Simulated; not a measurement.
Geometry relaxation of BHSeF₂

- system: BHSeF₂
- method: RKS PBE0-D4/def2-TZVP

Figures and captions count atoms from 1; the log counts them from 0 in places.

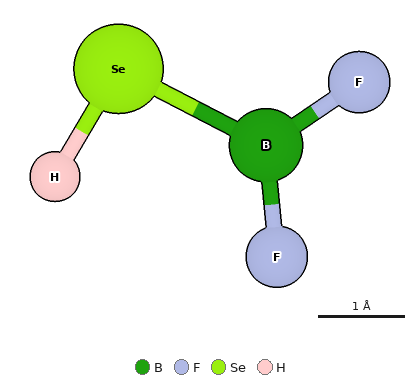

**Figure 1.** The starting structure (ball-and-stick view, seen on its broad side).

### Summary

| quantity | value |
| --- | --- |
| outcome | converged |
| total energy | −71468.7693 eV |
| mean-field energy | −71468.6948 eV |
| dispersion energy | −0.0745 eV |
| SCF solution under orbital rotations | stable |
| largest force (length of the vector) at the end | 0.003 eV/Å |
| dipole moment | 1.13 D |
| hardware | 8 threads of Intel Xeon @ 2.50GHz, 31 GiB of memory available, shared host |
| wall time | 9.5 s (CPU time 56 s) |
| peak memory | 0.52 GiB |

### The input
```yaml
crystal:
  periodic: [false, false, false]
  atoms:
    - {symbol: B, position_ang: [-1.166846, -0.187699, -0.167186]}
    - {symbol: F, position_ang: [-1.050819, -0.845931, -1.301452]}
    - {symbol: F, position_ang: [-1.419479, 1.106816, -0.208909]}
    - {symbol: Se, position_ang: [-1.147680, -1.076925, 1.565560]}
    - {symbol: H, position_ang: [-0.850059, -2.388974, 0.981432]}
basis:
  gaussian: {orbitals: def2-TZVP}
hamiltonian: {xc: pbe0, dispersion: d4}
relax: {f_tol: 0.005, max_steps: 200}
```

Command:
```bash
dft run in.yaml --threads 8 --pin off --events-out ev --progress --plain --max-ram 19148MiB
```

### Output
```
Functional definition: PBE0
  name "PBE0"
  cite "Adamo & Barone, J. Chem. Phys. 110, 6158 (1999) doi:10.1063/1.478522"
  cite "Perdew, Burke & Ernzerhof, Phys. Rev. Lett. 77, 3865 (1996) doi:10.1103/PhysRevLett.77.3865"
  parent pbe
  parameter a = 0.25
  parameter kappa = 0.804
  parameter beta = 0.06672455060314922
  exchange = (1 - a)*pbe_x(kappa = kappa, mu = beta*pi^2/3) + a*exact_x
  correlation = pbe_c(beta = beta)
937 factors; their error is unknown
mean field evaluation 1: about -71466.3440 eV, gradient 3.8e1 eV
mean field evaluation 2: about -71464.5296 eV, gradient 5.3e1 eV
mean field evaluation 4: about -71468.2426 eV, gradient 9.9e-1 eV
mean field evaluation 8: about -71468.6841 eV, gradient 5.4e-2 eV
mean field evaluation 16: about -71468.6841 eV, gradient 1.6e-5 eV
mean field -71468.68410861 eV, -2626.4256977774 hartree, gradient 1.6e-5 eV, S^2 0.000000; 0 other end points of the search recorded, 0 dependent functions left out
the calculation of the forces begins
reference -71468.68413393 eV, -2626.4256987078 hartree; 29, 29 occupied and 118, 118 virtual orbitals, 937 factors
relax step   1: F+E_penalty+E_count = -71468.75859342 eV  Δ(F+E_penalty+E_count) = +0.000e0 eV  max|allowed force component| = 4.536e-1 eV/Å  Δτ_max = 0.0000 Å  (27 SCF iters, accepted)
these checks for a lower state are left out or cut short: starts, cluster_reference, orbital_swaps, neighbouring_geometries, increment
937 factors; their error is unknown
mean field -71468.43561085 eV, -2626.4165656530 hartree, gradient 1.9e-5 eV, S^2 0.000000; 0 other end points of the search recorded, 0 dependent functions left out
the calculation of the forces begins
reference -71468.43563604 eV, -2626.4165665790 hartree; 29, 29 occupied and 118, 118 virtual orbitals, 937 factors
relax step   2: F+E_penalty+E_count = -71468.51002058 eV  Δ(F+E_penalty+E_count) = +2.486e-1 eV  max|allowed force component| = 2.353e0 eV/Å  Δτ_max = 0.1950 Å  (35 SCF iters, rejected (line search))
these checks for a lower state are left out or cut short: starts, cluster_reference, orbital_swaps, neighbouring_geometries, increment
937 factors; their error is unknown
mean field -71468.69017109 eV, -2626.4259205696 hartree, gradient 2.0e-5 eV, S^2 0.000000; 0 other end points of the search recorded, 0 dependent functions left out
the calculation of the forces begins
reference -71468.69019640 eV, -2626.4259214998 hartree; 29, 29 occupied and 118, 118 virtual orbitals, 937 factors
relax step   3: F+E_penalty+E_count = -71468.76471492 eV  Δ(F+E_penalty+E_count) = -6.122e-3 eV  max|allowed force component| = 2.493e-1 eV/Å  Δτ_max = 0.0461 Å  (29 SCF iters, accepted)
these checks for a lower state are left out or cut short: starts, cluster_reference, orbital_swaps, neighbouring_geometries, increment
937 factors; their error is unknown
mean field evaluation 32: about -71468.2378 eV, gradient 2.7e0 eV
mean field -71468.69453255 eV, -2626.4260808503 hartree, gradient 1.6e-5 eV, S^2 0.000000; 0 other end points of the search recorded, 0 dependent functions left out
the calculation of the forces begins
reference -71468.69455788 eV, -2626.4260817810 hartree; 29, 29 occupied and 118, 118 virtual orbitals, 937 factors
relax step   4: F+E_penalty+E_count = -71468.76903704 eV  Δ(F+E_penalty+E_count) = -4.322e-3 eV  max|allowed force component| = 7.542e-2 eV/Å  Δτ_max = 0.0327 Å  (30 SCF iters, accepted)
these checks for a lower state are left out or cut short: starts, cluster_reference, orbital_swaps, neighbouring_geometries, increment
937 factors; their error is unknown
mean field -71468.69476160 eV, -2626.4260892676 hartree, gradient 1.7e-5 eV, S^2 0.000000; 0 other end points of the search recorded, 0 dependent functions left out
the calculation of the forces begins
reference -71468.69478693 eV, -2626.4260901983 hartree; 29, 29 occupied and 118, 118 virtual orbitals, 937 factors
relax step   5: F+E_penalty+E_count = -71468.76927535 eV  Δ(F+E_penalty+E_count) = -2.383e-4 eV  max|allowed force component| = 3.529e-2 eV/Å  Δτ_max = 0.0087 Å  (31 SCF iters, accepted)
these checks for a lower state are left out or cut short: starts, cluster_reference, orbital_swaps, neighbouring_geometries, increment
937 factors; their error is unknown
mean field -71468.69479118 eV, -2626.4260903546 hartree, gradient 1.7e-5 eV, S^2 0.000000; 0 other end points of the search recorded, 0 dependent functions left out
the calculation of the forces begins
reference -71468.69481650 eV, -2626.4260912852 hartree; 29, 29 occupied and 118, 118 virtual orbitals, 937 factors
relax step   6: F+E_penalty+E_count = -71468.76930372 eV  Δ(F+E_penalty+E_count) = -2.837e-5 eV  max|allowed force component| = 6.079e-3 eV/Å  Δτ_max = 0.0014 Å  (32 SCF iters, accepted)
these checks for a lower state are left out or cut short: starts, cluster_reference, orbital_swaps, neighbouring_geometries, increment
937 factors; their error is unknown
mean field -71468.69479298 eV, -2626.4260904209 hartree, gradient 1.7e-5 eV, S^2 0.000000; 0 other end points of the search recorded, 0 dependent functions left out
the calculation of the forces begins
reference -71468.69481831 eV, -2626.4260913515 hartree; 29, 29 occupied and 118, 118 virtual orbitals, 937 factors
relax step   7: F+E_penalty+E_count = -71468.76930587 eV  Δ(F+E_penalty+E_count) = -2.150e-6 eV  max|allowed force component| = 2.947e-3 eV/Å  Δτ_max = 0.0008 Å  (32 SCF iters, accepted)
937 factors; their error is unknown
mean field evaluation 64: about -71468.6948 eV, gradient 1.6e-3 eV
```

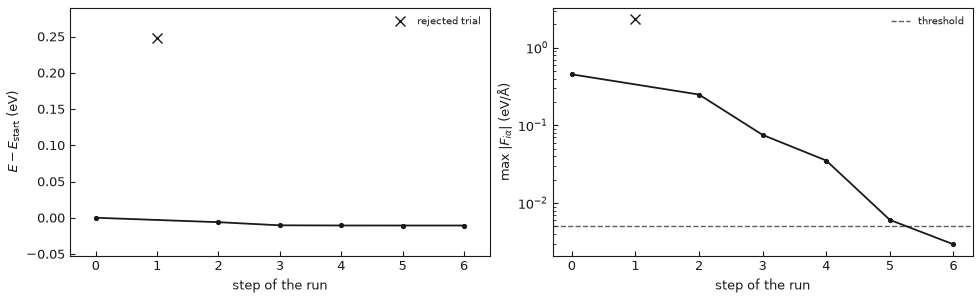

**Figure 2.** Progress of the relaxation, step by step (the first geometry is step 0 here and step 1 in the log).

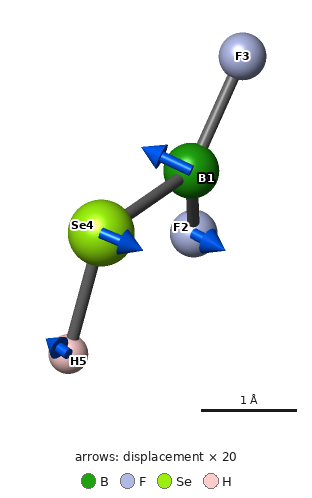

**Figure 3.** The starting structure with the displacements as blue arrows, magnified 20 times (ball-and-stick view, seen at a tilt). The two geometries are laid on each other by the best rigid fit. After 6 geometry steps the energy has fallen by 0.011 eV. Largest force component: 0.45 eV/Å at the start, 0.0029 eV/Å at the end. The line search rejected the trial step at point 1 (counted from 0) and went back. The largest move after the best rigid fit is that of B1, 0.030 Å. By element the largest moves are B 0.030 Å, Se 0.025 Å, F 0.022 Å, H 0.017 Å. Among the contacts that change: B1–Se4 1.948 → 1.941 Å. (Atoms are counted from 1 in the order of the input.)

```
mean field -71468.69479298 eV, -2626.4260904209 hartree, gradient 1.7e-5 eV, S^2 0.000000; 1 other end points of the search recorded, 0 dependent functions left out
the calculation of the forces begins
reference -71468.69481831 eV, -2626.4260913515 hartree; 29, 29 occupied and 118, 118 virtual orbitals, 937 factors
Total energy: -71468.76933120 eV, -2626.4288296497 hartree
Atom 0 at    -1.195547    -0.192741    -0.163613 Å, force     0.000060    -0.000988     0.002947 eV/Å
Atom 1 at    -1.029331    -0.842616    -1.296497 Å, force    -0.000058     0.000504    -0.001390 eV/Å
Atom 2 at    -1.418751     1.104289    -0.211843 Å, force    -0.000114     0.001277    -0.001909 eV/Å
Atom 3 at    -1.124041    -1.071463     1.565449 Å, force     0.000144    -0.001149     0.000099 eV/Å
Atom 4 at    -0.867212    -2.390181     0.975949 Å, force    -0.000032     0.000356     0.000253 eV/Å
Dipole moment:     0.031400    -0.208934     0.104466 e Å
```

### Trajectory as extended XYZ (Å, eV, eV/Å), 7 frames, from step=1 to step=7
```
5
Properties=species:S:1:pos:R:3:forces:R:3 step=1 energy=-71468.75859
B    -1.1668   -0.1877   -0.1672   -0.4536  -0.0322   0.1076
F    -1.0508   -0.8459   -1.3015    0.1662   0.0660   0.0207
F    -1.4195    1.1068   -0.2089    0.1744  -0.0963  -0.0290
Se   -1.1477   -1.0769    1.5656    0.1235   0.0741  -0.0940
H    -0.8501   -2.3890    0.9814   -0.0105  -0.0117  -0.0054
5
Properties=species:S:1:pos:R:3:forces:R:3 step=2 energy=-71468.51002 accepted=F
B    -1.3588   -0.2216   -0.1698    2.3530   1.0111  -0.5739
F    -0.9978   -0.8344   -1.3048   -0.9603   0.1765   0.6946
F    -1.3264    1.1267   -0.2111   -0.8381  -1.2047   0.0772
Se   -1.1355   -1.0786    1.5713   -0.4833   0.0223  -0.1717
H    -0.8163   -2.3848    0.9838   -0.0713  -0.0052  -0.0262
5
Properties=species:S:1:pos:R:3:forces:R:3 step=3 energy=-71468.76471
B    -1.1734   -0.1952   -0.1605   -0.2493   0.0662  -0.0726
F    -1.0209   -0.8387   -1.2984    0.0832  -0.0556   0.0056
F    -1.4417    1.0934   -0.2109    0.0952   0.0616   0.0187
Se   -1.1040   -1.0664    1.5677    0.0264   0.0292   0.0615
H    -0.8949   -2.3857    0.9715    0.0444  -0.1014  -0.0132
5
Properties=species:S:1:pos:R:3:forces:R:3 step=4 energy=-71468.76904
B    -1.1953   -0.1914   -0.1645   -0.0032  -0.0152  -0.0489
F    -1.0305   -0.8397   -1.2986    0.0038  -0.0005  -0.0074
F    -1.4189    1.1055   -0.2116    0.0010   0.0071   0.0088
Se   -1.1242   -1.0719    1.5609   -0.0014   0.0021   0.0754
H    -0.8659   -2.3952    0.9833   -0.0003   0.0066  -0.0279
5
Properties=species:S:1:pos:R:3:forces:R:3 step=5 energy=-71468.76927
B    -1.1954   -0.1927   -0.1633   -0.0033   0.0066  -0.0043
F    -1.0293   -0.8424   -1.2962    0.0019  -0.0053  -0.0067
F    -1.4190    1.1043   -0.2122    0.0005   0.0031   0.0014
Se   -1.1239   -1.0708    1.5654    0.0066  -0.0353  -0.0037
H    -0.8673   -2.3911    0.9757   -0.0057   0.0309   0.0133
5
Properties=species:S:1:pos:R:3:forces:R:3 step=6 energy=-71468.76930
B    -1.1956   -0.1925   -0.1632    0.0004  -0.0021  -0.0023
F    -1.0294   -0.8430   -1.2958    0.0000   0.0008  -0.0004
F    -1.4186    1.1045   -0.2125   -0.0001  -0.0008   0.0026
Se   -1.1242   -1.0719    1.5657   -0.0009   0.0061   0.0012
H    -0.8670   -2.3898    0.9752    0.0006  -0.0039  -0.0012
5
Properties=species:S:1:pos:R:3:forces:R:3 step=7 energy=-71468.76931
B    -1.1955   -0.1927   -0.1636    0.0001  -0.0010   0.0029
F    -1.0293   -0.8426   -1.2965   -0.0001   0.0005  -0.0014
F    -1.4188    1.1043   -0.2118   -0.0001   0.0013  -0.0019
Se   -1.1240   -1.0715    1.5654    0.0001  -0.0011   0.0001
H    -0.8672   -2.3902    0.9759    0.0000   0.0004   0.0003
```

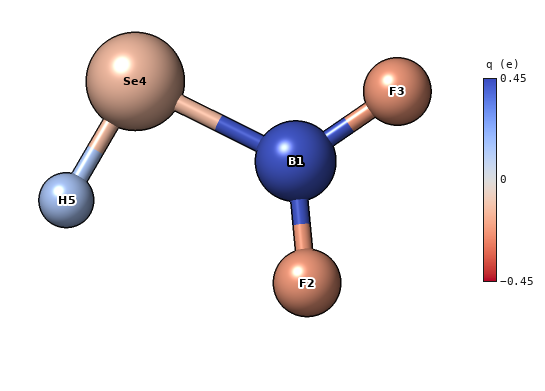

**Figure 4.** Mulliken charges, as the colour of each atom (ball-and-stick view, seen on its broad side; atoms are numbered from 1 in the order of the input; Mulliken charges depend strongly on the basis). By element: B +0.42, F −0.22, Se −0.13 and H +0.14 e.
